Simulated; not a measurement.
# Ga3B6C: a trial structure relaxed, part 2 of 3

Aim: relax a trial structure of Ga3B6C and see where it ends.

DFT PBE, scalar-relativistic, plane waves, PAW. The steps go on from the part before.

## Step 4: Coarse relaxation

input.yaml

```yaml
crystal:
  lattice:
    - [0.0, 3.81311823, 3.81311823]
    - [3.81311823, 0.0, 3.81311823]
    - [3.81311823, 3.81311823, 0.0]
  atoms:
    - { symbol: Ga, position: [0.25, 0.25, 0.25] }
    - { symbol: Ga, position: [0.75, 0.75, 0.75] }
    - { symbol: Ga, position: [0.5, 0.5, 0.5] }
    - { symbol: B, position: [0.24295717, 0.24295717, 0.75704283] }
    - { symbol: B, position: [0.24295717, 0.75704283, 0.75704283] }
    - { symbol: B, position: [0.75704283, 0.75704283, 0.24295717] }
    - { symbol: B, position: [0.24295717, 0.75704283, 0.24295717] }
    - { symbol: B, position: [0.75704283, 0.24295717, 0.75704283] }
    - { symbol: B, position: [0.75704283, 0.24295717, 0.24295717] }
    - { symbol: C, position: [0.0, 0.0, 0.0] }
basis:
  ecutwfc: 420
kpoints:
  mp_grid: { grid: [4, 4, 4] }
hamiltonian:
  xc: pbe
scf:
  occupations: { method: gaussian, width: 0.1 }
  lower_state_search: "off"
output:
  forces: true
  stress: true
  eigenvalues: true
relax:
  adjacent_minimum: "off"
  f_tol: 0.04
  max_steps: 70
  cell: { stress_tol: 0.4 }
```

Run with:

```console
$ dft run input.yaml --threads 1 --pin off --max-ram 2048MiB --backend cpu --events-out ev --progress --plain --runs-dir out
```

Output:

```text
Warning: RAYON_NUM_THREADS=1 ignored (pool sized by the plan → 1); use --threads N
Engine: dft, aarch64-unknown-linux-gnu
Pseudopotentials: kind: paw
Pseudopotential: Ga, paw, valence charge 13, recommended cutoff 420 eV (normal), Ga.paw
Pseudopotential: B, paw, valence charge 3, recommended cutoff 420 eV (normal), B.paw
Pseudopotential: C, paw, valence charge 4, recommended cutoff 420 eV (normal), C.paw
Functional definition: PBE
  parameter kappa = 0.804
  parameter beta = 0.06672455060314922
  exchange = pbe_x(kappa = kappa, mu = beta*pi^2/3)
  correlation = pbe_c(beta = beta)
Crystal: 10 atoms, lattice volume = 110.884 Å³
Basis set: ecut = 420 eV, 2109 PW (Γ), exchange–correlation on 80×80×80 points (8 copies of the dense FFT grid, shifted against one another)
Bands: 41, of which v1, the nominal top of the filled ones, is band 31 counted from 1 (30 counted from 0)
Symmetry: 48 space group operations
Space group: Fm-3m (ITA 225), of the structure as read, at distance tolerance 4.8e-5 Å
k-points: 8 of 64
Non-local potential: Ga, projectors of the file, l = 0: 2, l = 1: 2, l = 2: 3, l = 3: 1
Non-local potential: B, projectors of the file, l = 0: 2, l = 1: 2, l = 2: 1
Non-local potential: C, projectors of the file, l = 0: 2, l = 1: 2, l = 2: 1
PAW form: soft (Blöchl's): semilocal exchange-correlation on the pseudo side does not see the compensation charge
PAW one-centre angular grid: Ga, 590 points (default); XC on 64 Gauss nodes
PAW one-centre angular grid: B, 110 points (default); XC on 64 Gauss nodes
PAW one-centre angular grid: C, 110 points (default); XC on 64 Gauss nodes
Initial density: superposition of atomic densities (neutral atoms: chi_scale 0, normalization atom), corrected by the library's trained network
Initial wavefunctions: pseudopotential atomic-orbital guess
Functional: x = pbe(κ = 0.804, μ = 0.2195149727645171), c = pbe(β = 0.06672455060314922)
SCF iter   1: F=—  HF=-12516.915683 eV  |F-HF|=—  |Δ(HF+E_count)|=         —  Δρ=9.02e-3  dr2=1.66e-1  ethr=1.77e-3  ⟨swp⟩=5.4  Hψ=1155  notcnv=0
preconditioner: auto → Resta (q_TF=auto, 2.470 Å⁻¹)  ε∞=5.8  [insulator: Δε(μ)=0.201 eV  Ē_g=12.577 eV  σ=0.100 eV  W_gap=0.81  n_scr=26 (ndim 8)  ℏωp=27.5 eV  f_vac=0.000  D(μ)=3.79/eV (n_scr^D=26)  ε∞_Penn≈5.8]
SCF iter   2: F=—  HF=-12516.877360 eV  |F-HF|=—  |Δ(HF+E_count)|=   3.83e-2  Δρ=3.42e-3  dr2=1.66e-2  ethr=2.73e-4  ⟨swp⟩=2.1  Hψ=523  notcnv=0  defer=6
SCF iter   3: F=—  HF=-12516.872784 eV  |F-HF|=—  |Δ(HF+E_count)|=   4.58e-3  Δρ=1.52e-3  dr2=3.10e-3  ethr=2.71e-5  ⟨swp⟩=2.6  Hψ=511  notcnv=0  defer=6
SCF iter   4: F=—  HF=-12516.872022 eV  |F-HF|=—  |Δ(HF+E_count)|=   7.62e-4  Δρ=4.81e-4  dr2=1.89e-4  ethr=5.09e-6  ⟨swp⟩=2.0  Hψ=545  notcnv=0  defer=6
SCF iter   5: F=—  HF=-12516.871934 eV  |F-HF|=—  |Δ(HF+E_count)|=   8.84e-5  Δρ=1.62e-4  dr2=1.95e-5  ethr=3.10e-7  ⟨swp⟩=2.0  Hψ=545  notcnv=0  defer=6
SCF iter   6: F=—  HF=-12516.871937 eV  |F-HF|=—  |Δ(HF+E_count)|=   3.03e-6  Δρ=4.13e-5  dr2=1.26e-6  ethr=3.20e-8  ⟨swp⟩=2.0  Hψ=540  notcnv=0  defer=6
SCF iter   7: F=—  HF=-12516.871937 eV  |F-HF|=—  |Δ(HF+E_count)|=   2.96e-7  Δρ=1.71e-5  dr2=2.40e-7  ethr=2.06e-9  ⟨swp⟩=2.0  Hψ=545  notcnv=0  defer=6
SCF iter   8: F=-12516.871936 eV  HF=-12516.871936 eV  |F-HF|=8.95e-9  |Δ(HF+E_count)|=   1.82e-7  Δρ=5.83e-6  dr2=2.71e-8  ethr=1.64e-10  ⟨swp⟩=8.6  Hψ=1337  notcnv=0
SCF 1 converged in 8 iterations: F = -12516.871936 eV  dr2 = 2.71e-8
relax step   1: F+E_penalty+E_count = -12516.87193634 eV  Δ(F+E_penalty+E_count) = +0.000e0 eV  max|allowed force component| = 4.498e0 eV/Å  Δτ_max = 0.0000 Å  P = +5.547 GPa  Ω = 110.884 Å³  (8 SCF iters, dr2 threshold 1.00e-7 eV, accepted)
Crystal: 10 atoms, lattice volume = 110.602 Å³
Initial density: handed on by an earlier stage of this run
Initial wavefunctions: those handed on with the density
iter 1 solved again at ethr=9.56e-4 eV; its pass at ethr=3.10e-3 eV (dr2=5.83e-1 eV) is discarded
SCF iter   1: F=—  HF=-12519.732631 eV  |F-HF|=—  |Δ(HF+E_count)|=         —  Δρ=2.17e-2  dr2=5.81e-1  ethr=9.56e-4  ⟨swp⟩=1.0  Hψ=1559  notcnv=0
preconditioner: auto → Resta (q_TF=auto, 2.471 Å⁻¹)  ε∞=5.7  [insulator: Δε(μ)=0.217 eV  Ē_g=12.679 eV  σ=0.100 eV  W_gap=0.83  n_scr=26 (ndim 8)  ℏωp=27.6 eV  f_vac=0.000  D(μ)=1.97/eV (n_scr^D=14)  ε∞_Penn≈5.7]
SCF iter   2: F=—  HF=-12519.610861 eV  |F-HF|=—  |Δ(HF+E_count)|=   1.22e-1  Δρ=9.36e-3  dr2=6.33e-2  ethr=9.52e-4  ⟨swp⟩=2.5  Hψ=632  notcnv=0
SCF iter   3: F=—  HF=-12519.597279 eV  |F-HF|=—  |Δ(HF+E_count)|=   1.36e-2  Δρ=2.94e-3  dr2=7.43e-3  ethr=1.04e-4  ⟨swp⟩=2.2  Hψ=510  notcnv=0
SCF iter   4: F=—  HF=-12519.596015 eV  |F-HF|=—  |Δ(HF+E_count)|=   1.26e-3  Δρ=8.78e-4  dr2=4.88e-4  ethr=1.22e-5  ⟨swp⟩=2.0  Hψ=553  notcnv=0
SCF iter   5: F=—  HF=-12519.595460 eV  |F-HF|=—  |Δ(HF+E_count)|=   5.55e-4  Δρ=2.57e-4  dr2=4.11e-5  ethr=8.00e-7  ⟨swp⟩=2.0  Hψ=558  notcnv=0
SCF iter   6: F=-12519.595463 eV  HF=-12519.595464 eV  |F-HF|=2.02e-7  |Δ(HF+E_count)|=   3.76e-6  Δρ=3.13e-5  dr2=7.29e-7  ethr=1.64e-9  ⟨swp⟩=5.2  Hψ=1576  notcnv=0
SCF 2 converged in 6 iterations: F = -12519.595463 eV  dr2 = 7.29e-7
relax step   2: F+E_penalty+E_count = -12519.59546347 eV  Δ(F+E_penalty+E_count) = -2.724e0 eV  max|allowed force component| = 3.588e0 eV/Å  Δτ_max = 0.1100 Å  P = +0.241 GPa  Ω = 110.602 Å³  energy of the carried Pulay correction = +3.189e-4 eV  (6 SCF iters, dr2 threshold 1.00e-6 eV, accepted)
Crystal: 10 atoms, lattice volume = 105.335 Å³
Basis set: ecut = 420 eV, 2085 PW (Γ), exchange–correlation on 80×80×80 points (8 copies of the dense FFT grid, shifted against one another)
SCF iter   1: F=—  HF=-12522.047633 eV  |F-HF|=—  |Δ(HF+E_count)|=         —  Δρ=4.02e-2  dr2=2.59e0  ethr=3.10e-3  ⟨swp⟩=7.6  Hψ=1315  notcnv=0  defer=2
preconditioner: auto → Kerker (q_TF=auto, 2.491 Å⁻¹)  [metal: Δε(μ)=0.082 eV  Ē_g=13.425 eV  σ=0.100 eV  W_gap=0.41  n_scr=26 (ndim 8)  ℏωp=28.3 eV  f_vac=0.000  D(μ)=10.20/eV (n_scr^D=136)]
SCF iter   2: F=—  HF=-12521.537358 eV  |F-HF|=—  |Δ(HF+E_count)|=   5.10e-1  Δρ=1.79e-2  dr2=5.66e-1  ethr=3.10e-3  ⟨swp⟩=2.1  Hψ=683  notcnv=0  defer=33
preconditioner: auto → Resta (q_TF=auto, 2.491 Å⁻¹)  ε∞=5.4  [insulator: Δε(μ)=0.138 eV  Ē_g=13.507 eV  σ=0.100 eV  W_gap=0.57  n_scr=26 (ndim 8)  ℏωp=28.3 eV  f_vac=0.000  D(μ)=7.15/eV (n_scr^D=64)  ε∞_Penn≈5.4]
SCF iter   3: F=—  HF=-12521.391318 eV  |F-HF|=—  |Δ(HF+E_count)|=   1.46e-1  Δρ=3.04e-3  dr2=1.21e-2  ethr=9.27e-4  ⟨swp⟩=2.4  Hψ=575  notcnv=0  defer=34
SCF iter   4: F=—  HF=-12521.389239 eV  |F-HF|=—  |Δ(HF+E_count)|=   2.08e-3  Δρ=1.23e-3  dr2=9.17e-4  ethr=1.98e-5  ⟨swp⟩=2.0  Hψ=570  notcnv=0  defer=35
SCF iter   5: F=—  HF=-12521.387797 eV  |F-HF|=—  |Δ(HF+E_count)|=   1.44e-3  Δρ=3.73e-4  dr2=7.15e-5  ethr=1.50e-6  ⟨swp⟩=2.1  Hψ=556  notcnv=0  defer=35
SCF iter   6: F=—  HF=-12521.387807 eV  |F-HF|=—  |Δ(HF+E_count)|=   9.53e-6  Δρ=7.67e-5  dr2=4.81e-6  ethr=1.17e-7  ⟨swp⟩=2.0  Hψ=532  notcnv=0  defer=35
SCF iter   7: F=—  HF=-12521.387808 eV  |F-HF|=—  |Δ(HF+E_count)|=   7.15e-7  Δρ=2.17e-5  dr2=4.10e-7  ethr=1.64e-9  ⟨swp⟩=10.1  Hψ=1603  notcnv=0
SCF iter   8: F=-12521.387807 eV  HF=-12521.387807 eV  |F-HF|=1.43e-8  |Δ(HF+E_count)|=   5.11e-7  Δρ=8.78e-6  dr2=5.86e-8  ethr=6.73e-10  ⟨swp⟩=5.0  Hψ=1224  notcnv=0
SCF 3 converged in 8 iterations: F = -12521.387807 eV  dr2 = 5.86e-8
relax step   3: F+E_penalty+E_count = -12521.38780716 eV  Δ(F+E_penalty+E_count) = -1.792e0 eV  max|allowed force component| = 7.512e-1 eV/Å  Δτ_max = 0.1949 Å  P = +11.087 GPa  Ω = 105.335 Å³  energy of the carried Pulay correction = +6.413e-3 eV  (8 SCF iters, dr2 threshold 1.00e-6 eV, accepted)
[... 10 lines left out ...]
relax step   4: F+E_penalty+E_count = -12521.62197935 eV  Δ(F+E_penalty+E_count) = -2.342e-1 eV  max|allowed force component| = 9.619e-2 eV/Å  Δτ_max = 0.0125 Å  P = +4.422 GPa  Ω = 109.703 Å³  energy of the carried Pulay correction = +1.339e-3 eV  (6 SCF iters, dr2 threshold 1.00e-6 eV, accepted)
[... 9 lines left out ...]
relax step   5: F+E_penalty+E_count = -12521.63979502 eV  Δ(F+E_penalty+E_count) = -1.782e-2 eV  max|allowed force component| = 3.997e-2 eV/Å  Δτ_max = 0.0002 Å  P = +3.532 GPa  Ω = 110.452 Å³  energy of the carried Pulay correction = +4.884e-4 eV  (5 SCF iters, dr2 threshold 1.00e-6 eV, accepted)
[... 11 lines left out ...]
relax step   6: F+E_penalty+E_count = -12521.67723226 eV  Δ(F+E_penalty+E_count) = -3.744e-2 eV  max|allowed force component| = 8.933e-2 eV/Å  Δτ_max = 0.0063 Å  P = +0.315 GPa  Ω = 113.938 Å³  energy of the carried Pulay correction = -3.393e-3 eV  (6 SCF iters, dr2 threshold 1.00e-6 eV, accepted)
[... 9 lines left out ...]
relax step   7: F+E_penalty+E_count = -12521.67979718 eV  Δ(F+E_penalty+E_count) = -2.565e-3 eV  max|allowed force component| = 3.412e-2 eV/Å  Δτ_max = 0.0071 Å  P = +0.013 GPa  Ω = 114.827 Å³  energy of the carried Pulay correction = -4.364e-3 eV  (5 SCF iters, dr2 threshold 4.99e-7 eV, accepted)
Initial wavefunctions: pseudopotential atomic-orbital guess (no wavefunctions were taken with the density)
iter 1 solved again at ethr=2.76e-7 eV; its pass at ethr=3.10e-3 eV (dr2=1.69e-4 eV) is discarded
SCF iter   1: F=—  HF=-12521.684184 eV  |F-HF|=—  |Δ(HF+E_count)|=         —  Δρ=5.53e-4  dr2=9.86e-6  ethr=2.76e-7  ⟨swp⟩=3.0  Hψ=2054  notcnv=0
preconditioner: auto → Resta (q_TF=auto, 2.455 Å⁻¹)  ε∞=5.2  [insulator: Δε(μ)=0.248 eV  Ē_g=13.202 eV  σ=0.100 eV  W_gap=0.73  n_scr=26 (ndim 8)  ℏωp=27.1 eV  f_vac=0.000  D(μ)=6.69/eV (n_scr^D=58)  ε∞_Penn≈5.2]
SCF iter   2: F=—  HF=-12521.685293 eV  |F-HF|=—  |Δ(HF+E_count)|=   1.11e-3  Δρ=2.82e-4  dr2=3.13e-6  ethr=1.62e-8  ⟨swp⟩=2.0  Hψ=448  notcnv=0
SCF iter   3: F=—  HF=-12521.685681 eV  |F-HF|=—  |Δ(HF+E_count)|=   3.88e-4  Δρ=4.48e-5  dr2=1.20e-7  ethr=5.14e-9  ⟨swp⟩=2.0  Hψ=538  notcnv=0
SCF iter   4: F=—  HF=-12521.685690 eV  |F-HF|=—  |Δ(HF+E_count)|=   8.94e-6  Δρ=4.76e-6  dr2=8.26e-9  ethr=1.97e-10  ⟨swp⟩=2.0  Hψ=572  notcnv=0
SCF iter   5: F=-12521.685690 eV  HF=-12521.685690 eV  |F-HF|=6.44e-9  |Δ(HF+E_count)|=   6.75e-8  Δρ=1.57e-6  dr2=1.07e-9  ethr=1.05e-11  ⟨swp⟩=4.5  Hψ=1106  notcnv=0
SCF 8 converged in 5 iterations: F = -12521.685690 eV  dr2 = 1.07e-9
relax step   8: F+E_penalty+E_count = -12521.68569046 eV  Δ(F+E_penalty+E_count) = -5.893e-3 eV  max|allowed force component| = 3.350e-2 eV/Å  Δτ_max = 0.0000 Å  P = +0.083 GPa  Ω = 114.827 Å³  stress off target by 8.29e-2 GPa  SCF on the basis re-selected at this cell (its energy is not comparable with the rows above)  (5 SCF iters)
basis re-selected at this cell: Δ(F+E_penalty+E_count) = -5.893e-3 eV, ΔP = +0.070 GPa vs the last step (what re-selecting the basis moved, of the pressure what is left beyond the Pulay correction that the steps carried, after the strain that the cell walked since its last selection, with what the two solves' SCF thresholds leave and, on support functions, any second-order correction that the steps lacked; it is no measure of the basis error at this ecutwfc). This SCF's stress stands 8.29e-2 GPa from its target on what of the cell is left free (relax.cell.stress_tol is 4.00e-1 GPa) and its largest allowed force component is 3.35e-2 eV/Å (relax.f_tol is 4.00e-2 eV/Å): within both
SCF converged after 5 iterations
Free energy (F): -12521.685690 eV
Harris-Foulkes:  -12521.685690 eV  (|F-HF|=6.44e-9)
Internal energy: -12521.652244 eV  (E = F + TS)
E sigma→0 (E₀):  -12521.668967 eV
Entropy (-TS):   -0.033446 eV (-3.345 meV/atom)
Fermi energy:    9.132836 eV
--- Per-component energies (eV) ---
  E_band       = -79.091214
  E_kinetic    = 697.449004
  E_local      = -6035.201996  (includes V_loc(G=0)·N_el)
  E_nonlocal   = 1379.682666
  E_hartree    = 2790.458114
  E_xc         = -438.924084
  E_vxc        = -450.104312  (∫ρ·V_xc dr)
  E_paw        = -6534.107516  (= ΣΔE_a)
  E_vpaw       = -1251.831351  (= ΣTr[D̂ρ^β])
  E_aug_tail   = -0.000417  (compensation charges beyond the density's cutoff)
  E_ewald      = -4381.008015
  E_smearing   = -0.033446  (= −TS)
  E_closure    = 0.000000  (closes the sum)
  Σ components = -12521.685690   (vs F -12521.685690, Δ=0.00e0)
--- Forces (eV/Å), atoms counted from 1 ---
  atom   1  Ga     0.00000000     0.00000000     0.00000000
  atom   2  Ga    -0.00000000    -0.00000000    -0.00000000
  atom   3  Ga     0.00000000     0.00000000     0.00000000
  atom   4  B     -0.00000000    -0.00000000    -0.03349753
  atom   5  B      0.03349753     0.00000000    -0.00000000
  atom   6  B      0.00000000     0.00000000     0.03349753
  atom   7  B      0.00000000    -0.03349753     0.00000000
  atom   8  B      0.00000000     0.03349753     0.00000000
  atom   9  B     -0.03349753    -0.00000000    -0.00000000
  atom  10  C     -0.00000000     0.00000000    -0.00000000
  max |Σ_I F_I| component: 2.43e-17 eV/Å
--- Stress (GPa, compression-positive) ---
        0.082852       0.000000       0.000000
        0.000000       0.082852      -0.000000
        0.000000      -0.000000       0.082852
  P = ⅓ Tr σ = 0.0829 GPa (0.829 kbar)
--- Band table (eV; the first three rows and the last of 8) ---
  k-point 0: bands = ["-9.1498", "-5.6258", "-5.6258", "-5.5667", "-5.5667", "-5.5667", "-5.5396", "-5.5396", "-5.5396", "-5.5045", "-5.5045", "-5.4791", "-5.4791", "-5.4713", "-5.4713", "-5.4713", "-1.7371", "-1.7371", "-1.7371", "-1.2321", "4.1071", "4.1071", "4.1071", "4.9274", "4.9323", "4.9323", "4.9323", "5.8436", "6.2769", "6.2769", "9.4731", "9.4731", "9.4731", "11.8181", "11.8181", "11.8181", "13.4689", "14.1350", "14.1350", "15.4959", "15.4959"]
  k-point 1: bands = ["-9.1163", "-5.6242", "-5.6242", "-5.5617", "-5.5617", "-5.5609", "-5.5324", "-5.5324", "-5.5141", "-5.5067", "-5.5067", "-5.4926", "-5.4926", "-5.4873", "-5.4665", "-5.4665", "-2.4002", "-1.7825", "-1.7825", "-0.2962", "2.3796", "3.8741", "3.8741", "4.2321", "5.1561", "5.1561", "6.7657", "7.0301", "7.0301", "7.1624", "9.3382", "9.3382", "9.4844", "11.0366", "11.0366", "12.0344", "13.3176", "13.3176", "13.5221", "14.9345", "14.9345"]
  k-point 2: bands = ["-9.0822", "-5.6201", "-5.6201", "-5.5594", "-5.5594", "-5.5544", "-5.5242", "-5.5242", "-5.5095", "-5.5095", "-5.5076", "-5.5026", "-5.5026", "-5.4789", "-5.4656", "-5.4656", "-2.7452", "-1.8252", "-1.8252", "0.8862", "0.9166", "3.5750", "3.5750", "4.5998", "5.5108", "6.1594", "6.1594", "6.9221", "6.9221", "8.9463", "8.9463", "9.8508", "11.1515", "11.6093", "11.6093", "12.0626", "12.0626", "12.3195", "12.9026", "13.1305", "14.1000"]
  k-point 7: bands = ["-9.0622", "-5.6057", "-5.6020", "-5.5634", "-5.5634", "-5.5599", "-5.5362", "-5.5254", "-5.5254", "-5.5158", "-5.4995", "-5.4973", "-5.4973", "-5.4682", "-5.4682", "-5.4508", "-2.3375", "-2.3375", "-2.1134", "0.5941", "2.4436", "2.4436", "2.9879", "5.2003", "5.2003", "6.1625", "6.5572", "7.4177", "8.6079", "8.6079", "8.9240", "10.2117", "10.2117", "10.4866", "10.7649", "12.0335", "12.3777", "12.9884", "12.9884", "13.7419", "13.7419"]
--- Relaxed structure (7 steps of the walk, 7 accepted, 1 SCFs on fresh bases) ---
  F+E_penalty+E_count = -12521.68569046 eV   max|allowed force component| = 3.350e-2 eV/Å   (the final SCF, on the basis selected at the relaxed cell)
  cell:  # Å, volume = 114.8271 Å³
    - [2.2928604429482873e-34, 3.857786081015425, 3.857786081015425]
    - [3.857786081015425, 1.885293349356841e-33, 3.857786081015425]
    - [3.857786081015425, 3.857786081015425, 9.171669659212063e-34]
  atoms:
    - { symbol: Ga, position: [0.25, 0.25, 0.25] }
    - { symbol: Ga, position: [0.7499999999999999, 0.7499999999999999, 0.7499999999999999] }
    - { symbol: Ga, position: [0.5, 0.5, 0.5] }
    - { symbol: B, position: [0.20288545743482775, 0.20288545743482775, 0.7971145425651724] }
    - { symbol: B, position: [0.2028854574348279, 0.7971145425651723, 0.7971145425651723] }
    - { symbol: B, position: [0.7971145425651723, 0.7971145425651723, 0.2028854574348279] }
    - { symbol: B, position: [0.20288545743482778, 0.7971145425651724, 0.20288545743482778] }
    - { symbol: B, position: [0.7971145425651723, 0.2028854574348279, 0.7971145425651723] }
    - { symbol: B, position: [0.7971145425651724, 0.20288545743482778, 0.20288545743482778] }
    - { symbol: C, position: [2.9339796178663956e-18, -7.509992649971755e-19, 3.554184879326698e-22] }
```

Wall time 21 s (1 thread of Arm Neoverse V2, shared host); peak memory 0.38 GiB.

Relaxation path:

| step | energy from step 1 (eV/cell) | largest force component (eV/Å) | pressure (GPa) | volume (Å³) |
| --- | --- | --- | --- | --- |
| 1 | 0.0000 | 4.4981 | 5.55 | 110.88 |
| 2 | -2.7235 | 3.5877 | 0.24 | 110.60 |
| 3 | -4.5159 | 0.7512 | 11.09 | 105.33 |
| 4 | -4.7500 | 0.0962 | 4.42 | 109.70 |
| 5 | -4.7679 | 0.0400 | 3.53 | 110.45 |
| 6 | -4.8053 | 0.0893 | 0.31 | 113.94 |
| 7 | -4.8079 | 0.0341 | 0.01 | 114.83 |
| 8 | -4.8138 | 0.0335 | 0.08 | 114.83 |

Step 1 is the start. Step 8 repeats the geometry before it on a plane-wave basis chosen anew for that cell, so its energy need not be comparable with the rows above.

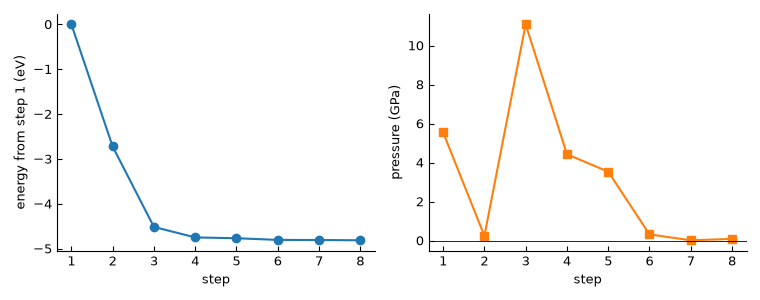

Energy and pressure along the relaxation.

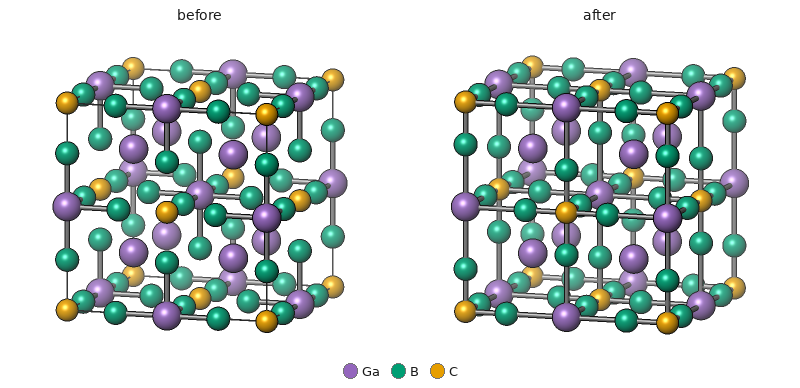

The structure before (left) and after (right) the relaxation, drawn at the same scale.

Lengths and angles in the start's conventional setting:

|  | before | after | change |
| --- | --- | --- | --- |
| a (Å) | 7.626 | 7.716 | +1.2 % |
| b (Å) | 7.626 | 7.716 | +1.2 % |
| c (Å) | 7.626 | 7.716 | +1.2 % |
| volume (Å³/atom) | 11.09 | 11.48 | +3.6 % |
| shortest distance (Å) | 1.853 | 1.565 | -15.5 % |
| space group (0.01 Å) | Fm-3m | Fm-3m | same |

The run keeps the 48 symmetry operations of the start, so it could not have lowered the symmetry.

(Continued in part 3 of 3.)
